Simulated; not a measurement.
# How the atoms sit in Ca₂Pb

Ca₂Pb, cubic, space group Fm3̄m (No. 225), a = 7.528 Å. Cell and atoms were relaxed with PBEsol.

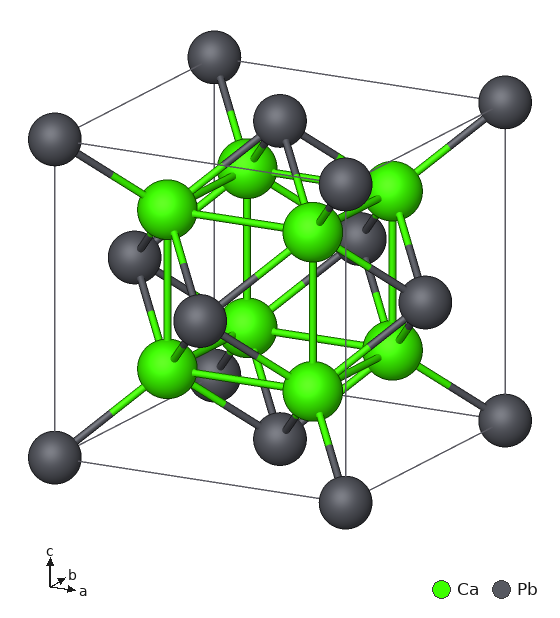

An atom on a face belongs half to this cell, one on an edge a quarter and one at a corner an eighth, since the neighbouring cells share it. That gives:

```
element        place  drawn  share of each  atoms
     Ca       inside      8              1      8
     Pb  at a corner      8            1/8      1
     Pb    on a face      6            1/2      3
```

So the cell holds 8 Ca and 4 Pb, which is four formula units of Ca₂Pb.

Its volume is 426.59 Å³ and the atoms in it weigh 1149.42 u, so the density is 1149.42 × 1.6605 / 426.59 = 4.47 g/cm³.

The run says nothing on whether this crystal structure is the stable one.

Measured cost: 5 s on 2 threads of Arm Neoverse V1, shared host (cell relaxation, PBEsol, Ca2Pb, 3 atoms, k-mesh 6×6×6, cutoff 420 eV).
